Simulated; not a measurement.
**Geometry relaxation, with input and output: GdFe$_{4}$B (part 1 of 3)**

System: GdFe$_{4}$B (P6/mmm, 12 atoms in the cell).
Method: DFT, PBEsol, dispersion d4, plane waves, PAW, spin-polarised.

The structure derives from a Materials Project entry. Figures and captions count atoms from 1; the log counts them from 0 in places.

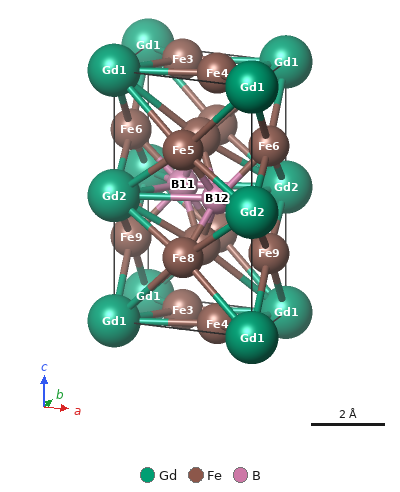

**Figure 1.** The starting structure (ball-and-stick view of the cell of the calculation, seen slightly off an axis; atoms are numbered from 1 in the order of the input). An atom can appear more than once, as a periodic image.

Input:
```yaml
crystal:
  lattice:
    - [4.9858019564, 0.0, 0.0]
    - [-2.4929009782, 4.3178311525, 0.0]
    - [0.0, 0.0, 6.937487284]
  atoms:
    - { symbol: Gd, position: [0.0, 0.0, 0.0], spin: 7.79 }
    - { symbol: Gd, position: [0.0, 0.0, 0.5], spin: 7.8 }
    - { symbol: Fe, position: [0.3333333333, 0.6666666667, 0.0], spin: -2.56 }
    - { symbol: Fe, position: [0.6666666667, 0.3333333333, 0.0], spin: -2.56 }
    - { symbol: Fe, position: [0.5, 0.0, 0.7143848681], spin: -1.86 }
    - { symbol: Fe, position: [0.0, 0.5, 0.7143848681], spin: -1.86 }
    - { symbol: Fe, position: [0.5, 0.5, 0.7143848681], spin: -1.86 }
    - { symbol: Fe, position: [0.5, 0.0, 0.2856151319], spin: -1.86 }
    - { symbol: Fe, position: [0.0, 0.5, 0.2856151319], spin: -1.86 }
    - { symbol: Fe, position: [0.5, 0.5, 0.2856151319], spin: -1.86 }
    - { symbol: B, position: [0.3333333333, 0.6666666667, 0.5] }
    - { symbol: B, position: [0.6666666667, 0.3333333333, 0.5] }
basis:
  ecutwfc: 420
kpoints:
  mp_grid: { grid: [9, 9, 6] }
hamiltonian:
  xc: pbesol
  dispersion: d4
scf:
  occupations: { method: gaussian, width: 0.05 }
  lower_state_search: "off"
output:
  forces: true
  eigenvalues: true
  stress: true
magnetization:
  spin_polarized: true
relax:
  adjacent_minimum: "off"
  f_tol: 0.005
  max_steps: 80
  cell: { stress_tol: 0.05 }
```

Run on 8 threads of Arm Neoverse V1, 24 GiB of memory available, shared host.

Launch command:
```bash
dft run input.yaml --threads 8 --pin off --max-ram 14336MiB --backend cpu --events-out ev --progress --plain --runs-dir out
```

Output:
```
Engine: dft, aarch64-unknown-linux-gnu
Pseudopotentials: kind: paw
Pseudopotential: Gd, paw, valence charge 18, recommended cutoff 420 eV (normal), Gd.paw
Pseudopotential: Fe, paw, valence charge 16, recommended cutoff 420 eV (normal), Fe.paw
Pseudopotential: B, paw, valence charge 3, recommended cutoff 420 eV (normal), B.paw
Functional definition: PBEsol
  exchange = pbesol_x
  correlation = pbesol_c
Crystal: 12 atoms, lattice volume = 149.349 Å³
Basis set: ecut = 420 eV, 2921 PW (Γ), exchange–correlation on 72×72×96 points (8 copies of the dense FFT grid, shifted against one another)
Bands: 122, of which v1, the nominal top of the filled ones, is band 85 counted from 1 (84 counted from 0)
Symmetry: 24 space group operations
Space group: P6/mmm (ITA 191), of the structure as read, at distance tolerance 5.3e-5 Å
Magnetic group: BNS 191.233 (UNI 1463), of the structure as read, at distance tolerance 5.3e-5 Å
k-points: 48 of 486
Non-local potential: Gd, projectors of the file, l = 0: 3, l = 1: 2, l = 2: 2, l = 3: 3
Non-local potential: Fe, projectors of the file, l = 0: 3, l = 1: 2, l = 2: 3, l = 3: 1
Non-local potential: B, projectors of the file, l = 0: 2, l = 1: 2, l = 2: 1
PAW form: soft (Blöchl's): semilocal exchange-correlation on the pseudo side does not see the compensation charge
PAW frozen core: Gd, regenerated for the run's functional, and the local potential with it (the file was generated under x = pbe(κ = 0.804, μ = 0.2195149727645171), c = pbe(β = 0.06672455060314922))
PAW frozen core: Fe, regenerated for the run's functional, and the local potential with it (the file was generated under x = pbe(κ = 0.804, μ = 0.2195149727645171), c = pbe(β = 0.06672455060314922))
PAW frozen core: B, regenerated for the run's functional, and the local potential with it (the file was generated under x = pbe(κ = 0.804, μ = 0.2195149727645171), c = pbe(β = 0.06672455060314922))
PAW one-centre angular grid: Gd, 590 points (default); XC on 64 Gauss nodes
PAW one-centre angular grid: Fe, 590 points (default); XC on 64 Gauss nodes
PAW one-centre angular grid: B, 110 points (default); XC on 64 Gauss nodes
Initial density: superposition of atomic densities (chi_scale 0.1, normalization cell, long waves kept (reshape's long-wave potential 0.00 eV rms))
Starting moments: Σ|m| = 31.87 μB on 10 of 12 sites
Initial wavefunctions: pseudopotential atomic-orbital guess
Functional: x = pbesol(κ = 0.804, μ = 0.12345679012345678), c = pbesol(β = 0.046)
SCF iter   1: F=—  HF=-54357.652906 eV  |F-HF|=—  |Δ(HF+E_count)|=         —  Δρ=1.93e-1 (↑1.60e-1 ↓1.93e-1)  dr2=4.47e1  dr2_m=3.12e1  M=1.291 μB ∫|m|=28.623 μB  β_m=0.30  ethr=3.10e-3  ⟨swp⟩=4.6  Hψ=36395  notcnv=0  defer=707
preconditioner: auto → Kerker (q_TF=auto, 2.788 Å⁻¹)  [metal: Δε(μ)=0.002 eV  Ē_g=8.266 eV  σ=0.050 eV  W_gap=0.02  n_scr=54 (ndim 8)  ℏωp=30.7 eV  f_vac=0.000  D(μ)=11.24/eV (n_scr^D=110)]
spin=Collinear: Kerker preconditioning applied to the charge; magnetization (m = ρ↑ − ρ↓) channel mixes plain (no charge-response kernel on spin).
SCF iter   2: F=—  HF=-54355.396482 eV  |F-HF|=—  |Δ(HF+E_count)|=    2.26e0  Δρ=1.28e-1 (↑1.03e-1 ↓1.28e-1)  dr2=3.66e0  dr2_m=1.78e1  M=0.441 μB ∫|m|=29.861 μB  β_m=1.00  ethr=3.10e-3  ⟨swp⟩=3.0  Hψ=22182  notcnv=0  defer=2760
SCF iter   3: F=—  HF=-54352.911810 eV  |F-HF|=—  |Δ(HF+E_count)|=    2.48e0  Δρ=2.71e-2 (↑2.71e-2 ↓1.75e-2)  dr2=4.46e0  dr2_m=2.00e-1  M=0.444 μB ∫|m|=29.892 μB  β_m=0.30  ethr=2.15e-3  ⟨swp⟩=2.6  Hψ=19525  notcnv=0  defer=2843
SCF iter   4: F=—  HF=-54355.355413 eV  |F-HF|=—  |Δ(HF+E_count)|=    2.44e0  Δρ=1.85e-2 (↑1.85e-2 ↓1.54e-2)  dr2=1.51e0  dr2_m=6.27e-2  M=0.292 μB ∫|m|=30.086 μB  β_m=0.30  ethr=2.15e-3  ⟨swp⟩=3.0  Hψ=14499  notcnv=0  defer=2804
Mixer restart at iter 4: flushing history
spin-set hold released at iteration 4 (site moments contracting): the magnetisation degrees of freedom join the quasi-Newton model from the next iteration; the mixer history was flushed
SCF iter   5: F=—  HF=-54356.559704 eV  |F-HF|=—  |Δ(HF+E_count)|=    1.20e0  Δρ=2.45e-2 (↑2.45e-2 ↓1.32e-2)  dr2=3.41e0  dr2_m=9.60e-2  M=0.326 μB ∫|m|=30.131 μB  β_m=0.52  ethr=8.90e-4  ⟨swp⟩=3.3  Hψ=16681  notcnv=0  defer=2808
SCF iter   6: F=—  HF=-54357.876134 eV  |F-HF|=—  |Δ(HF+E_count)|=    1.32e0  Δρ=6.00e-2 (↑6.00e-2 ↓2.63e-2)  dr2=1.21e1  dr2_m=4.24e-1  M=0.247 μB ∫|m|=30.169 μB  β_m=0.53  ethr=8.90e-4  ⟨swp⟩=4.1  Hψ=22790  notcnv=0  defer=2822
SCF iter   7: F=—  HF=-54357.564165 eV  |F-HF|=—  |Δ(HF+E_count)|=   3.12e-1  Δρ=6.39e-3 (↑6.39e-3 ↓2.49e-3)  dr2=7.05e-2  dr2_m=1.07e-2  M=0.125 μB ∫|m|=30.436 μB  β_m=0.50  ethr=8.90e-4  ⟨swp⟩=3.6  Hψ=21930  notcnv=0  defer=2842
SCF iter   8: F=—  HF=-54357.549375 eV  |F-HF|=—  |Δ(HF+E_count)|=   1.48e-2  Δρ=6.40e-3 (↑1.85e-3 ↓6.40e-3)  dr2=1.04e-1  dr2_m=1.48e-2  M=0.051 μB ∫|m|=30.558 μB  β_m=0.50  ethr=4.15e-5  ⟨swp⟩=3.9  Hψ=19001  notcnv=0  defer=2862
SCF iter   9: F=—  HF=-54357.539936 eV  |F-HF|=—  |Δ(HF+E_count)|=   9.44e-3  Δρ=2.07e-3 (↑2.07e-3 ↓2.03e-3)  dr2=6.76e-3  dr2_m=5.06e-3  M=-0.020 μB ∫|m|=30.670 μB  β_m=0.67  ethr=4.15e-5  ⟨swp⟩=3.2  Hψ=13811  notcnv=0  defer=2858
SCF iter  10: F=—  HF=-54357.541916 eV  |F-HF|=—  |Δ(HF+E_count)|=   1.98e-3  Δρ=1.67e-3 (↑1.67e-3 ↓7.56e-4)  dr2=3.85e-3  dr2_m=1.36e-3  M=-0.095 μB ∫|m|=30.783 μB  β_m=0.76  ethr=3.98e-6  ⟨swp⟩=2.6  Hψ=18185  notcnv=0  defer=2833
SCF iter  11: F=—  HF=-54357.542078 eV  |F-HF|=—  |Δ(HF+E_count)|=   1.62e-4  Δρ=1.10e-3 (↑1.10e-3 ↓3.23e-4)  dr2=1.56e-3  dr2_m=5.51e-4  M=-0.138 μB ∫|m|=30.854 μB  β_m=0.71  ethr=2.26e-6  ⟨swp⟩=3.0  Hψ=16889  notcnv=0  defer=2832
SCF iter  12: F=—  HF=-54357.541934 eV  |F-HF|=—  |Δ(HF+E_count)|=   1.44e-4  Δρ=6.19e-4 (↑5.83e-4 ↓6.19e-4)  dr2=1.59e-3  dr2_m=2.06e-4  M=-0.171 μB ∫|m|=30.905 μB  β_m=0.85  ethr=9.18e-7  ⟨swp⟩=2.7  Hψ=15620  notcnv=0  defer=2829
SCF iter  13: F=—  HF=-54357.541999 eV  |F-HF|=—  |Δ(HF+E_count)|=   6.54e-5  Δρ=1.53e-4 (↑1.53e-4 ↓9.93e-5)  dr2=1.24e-4  dr2_m=5.00e-6  M=-0.194 μB ∫|m|=30.939 μB  β_m=0.79  ethr=9.18e-7  ⟨swp⟩=2.5  Hψ=14785  notcnv=0  defer=2829
SCF iter  14: F=—  HF=-54357.541973 eV  |F-HF|=—  |Δ(HF+E_count)|=   2.58e-5  Δρ=1.55e-4 (↑1.55e-4 ↓1.20e-4)  dr2=9.61e-5  dr2_m=1.91e-6  M=-0.196 μB ∫|m|=30.944 μB  β_m=0.69  ethr=7.29e-8  ⟨swp⟩=3.1  Hψ=15848  notcnv=0  defer=2829
SCF iter  15: F=—  HF=-54357.541929 eV  |F-HF|=—  |Δ(HF+E_count)|=   4.39e-5  Δρ=6.37e-5 (↑6.37e-5 ↓4.04e-5)  dr2=2.15e-5  dr2_m=2.77e-7  M=-0.198 μB ∫|m|=30.945 μB  β_m=0.69  ethr=5.65e-8  ⟨swp⟩=2.0  Hψ=15497  notcnv=0  defer=2825
SCF iter  16: F=—  HF=-54357.541928 eV  |F-HF|=—  |Δ(HF+E_count)|=   1.03e-6  Δρ=6.35e-5 (↑6.35e-5 ↓2.63e-5)  dr2=1.39e-5  dr2_m=5.49e-7  M=-0.198 μB ∫|m|=30.945 μB  β_m=0.64  ethr=1.27e-8  ⟨swp⟩=2.0  Hψ=13180  notcnv=0  defer=2825
SCF iter  17: F=—  HF=-54357.541928 eV  |F-HF|=—  |Δ(HF+E_count)|=   3.41e-7  Δρ=1.75e-5 (↑1.75e-5 ↓8.12e-6)  dr2=9.68e-7  dr2_m=5.87e-8  M=-0.198 μB ∫|m|=30.945 μB  β_m=0.82  ethr=8.19e-9  ⟨swp⟩=1.8  Hψ=10178  notcnv=0  defer=2825
SCF iter  18: F=—  HF=-54357.541928 eV  |F-HF|=—  |Δ(HF+E_count)|=   5.77e-8  Δρ=6.87e-6 (↑6.87e-6 ↓2.53e-6)  dr2=1.46e-7  dr2_m=1.09e-8  M=-0.198 μB ∫|m|=30.945 μB  β_m=0.86  ethr=5.69e-10  ⟨swp⟩=2.0  Hψ=15173  notcnv=0  defer=2825
SCF iter  19: F=-54357.541928 eV  HF=-54357.541928 eV  |F-HF|=4.56e-8  |Δ(HF+E_count)|=   6.39e-9  Δρ=3.54e-6 (↑3.54e-6 ↓1.39e-6)  dr2=4.44e-8  dr2_m=2.34e-9  M=-0.198 μB ∫|m|=30.945 μB  ethr=5.88e-11  ⟨swp⟩=11.6  Hψ=56236  notcnv=0
SCF 1 converged in 19 iterations: F = -54357.541928 eV  dr2 = 4.44e-8
  greatest PAW one-centre occupation: 1.002 electrons in one spin orbital (limit 2), on the Fe atom at site 3 (counted from 0), in its partial waves of l = 1
relax step   1: F+E_penalty+E_count = -54357.54192803 eV  Δ(F+E_penalty+E_count) = +0.000e0 eV  max|allowed force component| = 4.084e-4 eV/Å  Δτ_max = 0.0000 Å  P = -2.396 GPa  Ω = 149.349 Å³  (19 SCF iters, dr2 threshold 1.00e-7 eV, accepted)
Crystal: 12 atoms, lattice volume = 147.726 Å³
Basis set: ecut = 420 eV, 2897 PW (Γ), exchange–correlation on 72×72×96 points (8 copies of the dense FFT grid, shifted against one another)
Initial density: handed on by an earlier stage of this run
Starting moments: Σ|m| = 31.87 μB on 10 of 12 sites; this step starts from the density that it was given
Initial wavefunctions: those handed on with the density
iter 1 solved again at ethr=1.16e-5 eV; its pass at ethr=3.10e-3 eV (dr2=1.98e-2 eV) is discarded
SCF iter   1: F=—  HF=-54357.559994 eV  |F-HF|=—  |Δ(HF+E_count)|=         —  Δρ=3.77e-3 (↑1.41e-3 ↓3.77e-3)  dr2=1.87e-2  dr2_m=5.65e-3  M=-0.068 μB ∫|m|=30.784 μB  β_m=0.30  ethr=1.16e-5  ⟨swp⟩=2.0  Hψ=47587  notcnv=0
preconditioner: auto → Kerker (q_TF=auto, 2.793 Å⁻¹)  [metal: Δε(μ)=0.004 eV  Ē_g=8.548 eV  σ=0.050 eV  W_gap=0.04  n_scr=54 (ndim 8)  ℏωp=30.9 eV  f_vac=0.000  D(μ)=10.21/eV (n_scr^D=108)]
spin=Collinear: Kerker preconditioning applied to the charge; magnetization (m = ρ↑ − ρ↓) channel mixes plain (no charge-response kernel on spin).
SCF iter   2: F=—  HF=-54357.558478 eV  |F-HF|=—  |Δ(HF+E_count)|=   1.52e-3  Δρ=1.84e-3 (↑1.84e-3 ↓1.69e-3)  dr2=5.83e-3  dr2_m=3.09e-3  M=-0.058 μB ∫|m|=30.773 μB  β_m=0.33  ethr=1.10e-5  ⟨swp⟩=2.0  Hψ=17040  notcnv=0
SCF iter   3: F=—  HF=-54357.559080 eV  |F-HF|=—  |Δ(HF+E_count)|=   6.02e-4  Δρ=2.06e-3 (↑2.06e-3 ↓1.66e-3)  dr2=1.15e-2  dr2_m=2.46e-3  M=-0.042 μB ∫|m|=30.750 μB  β_m=0.34  ethr=3.43e-6  ⟨swp⟩=2.3  Hψ=15722  notcnv=0
SCF iter   4: F=—  HF=-54357.559110 eV  |F-HF|=—  |Δ(HF+E_count)|=   2.99e-5  Δρ=1.36e-3 (↑1.36e-3 ↓1.24e-3)  dr2=4.69e-3  dr2_m=1.39e-3  M=-0.022 μB ∫|m|=30.723 μB  β_m=0.14  ethr=3.43e-6  ⟨swp⟩=2.0  Hψ=14471  notcnv=0
SCF iter   5: F=—  HF=-54357.559085 eV  |F-HF|=—  |Δ(HF+E_count)|=   2.43e-5  Δρ=7.88e-4 (↑7.88e-4 ↓7.06e-4)  dr2=2.45e-4  dr2_m=7.11e-4  M=-0.008 μB ∫|m|=30.704 μB  β_m=0.31  ethr=2.76e-6  ⟨swp⟩=1.0  Hψ=11713  notcnv=0
SCF iter   6: F=—  HF=-54357.559304 eV  |F-HF|=—  |Δ(HF+E_count)|=   2.18e-4  Δρ=3.53e-4 (↑3.53e-4 ↓3.41e-4)  dr2=3.97e-5  dr2_m=1.52e-4  M=0.028 μB ∫|m|=30.653 μB  β_m=0.47  ethr=1.44e-7  ⟨swp⟩=2.0  Hψ=18292  notcnv=0
SCF iter   7: F=—  HF=-54357.559342 eV  |F-HF|=—  |Δ(HF+E_count)|=   3.79e-5  Δρ=1.80e-4 (↑9.75e-5 ↓1.80e-4)  dr2=7.26e-5  dr2_m=1.13e-5  M=0.048 μB ∫|m|=30.622 μB  β_m=0.73  ethr=2.33e-8  ⟨swp⟩=2.0  Hψ=19014  notcnv=0
SCF iter   8: F=—  HF=-54357.559349 eV  |F-HF|=—  |Δ(HF+E_count)|=   7.12e-6  Δρ=1.07e-4 (↑7.24e-5 ↓1.07e-4)  dr2=3.61e-5  dr2_m=2.70e-6  M=0.050 μB ∫|m|=30.619 μB  β_m=0.78  ethr=2.33e-8  ⟨swp⟩=1.5  Hψ=12975  notcnv=0
SCF iter   9: F=—  HF=-54357.559346 eV  |F-HF|=—  |Δ(HF+E_count)|=   2.15e-6  Δρ=3.46e-5 (↑3.46e-5 ↓2.08e-5)  dr2=4.18e-6  dr2_m=4.64e-7  M=0.051 μB ∫|m|=30.618 μB  β_m=0.67  ethr=2.12e-8  ⟨swp⟩=1.6  Hψ=13278  notcnv=0
SCF iter  10: F=—  HF=-54357.559346 eV  |F-HF|=—  |Δ(HF+E_count)|=   6.87e-7  Δρ=2.81e-5 (↑2.81e-5 ↓1.43e-5)  dr2=2.27e-6  dr2_m=1.83e-7  M=0.051 μB ∫|m|=30.617 μB  β_m=0.75  ethr=2.46e-9  ⟨swp⟩=2.0  Hψ=15008  notcnv=0
SCF iter  11: F=-54357.559345 eV  HF=-54357.559346 eV  |F-HF|=8.89e-7  |Δ(HF+E_count)|=   8.97e-8  Δρ=1.73e-5 (↑1.73e-5 ↓5.95e-6)  dr2=8.63e-7  dr2_m=7.98e-8  M=0.051 μB ∫|m|=30.617 μB  ethr=7.06e-10  ⟨swp⟩=3.2  Hψ=38858  notcnv=0
SCF 2 converged in 11 iterations: F = -54357.559345 eV  dr2 = 8.63e-7
relax step   2: F+E_penalty+E_count = -54357.55934481 eV  Δ(F+E_penalty+E_count) = -1.742e-2 eV  max|allowed force component| = 5.182e-4 eV/Å  Δτ_max = 0.0022 Å  P = -0.749 GPa  Ω = 147.726 Å³  energy of the carried Pulay correction = +1.135e-3 eV  (11 SCF iters, dr2 threshold 1.20e-6 eV, accepted)
Crystal: 12 atoms, lattice volume = 147.027 Å³
Basis set: ecut = 420 eV, 2861 PW (Γ), exchange–correlation on 72×72×96 points (8 copies of the dense FFT grid, shifted against one another)
iter 1 solved again at ethr=1.94e-6 eV; its pass at ethr=3.10e-3 eV (dr2=3.30e-3 eV) is discarded
```

Timing: the run behind this (12 atoms in its input) took 97 s on 8 threads of Arm Neoverse V1. The machine was shared with other jobs. The program was a development build.
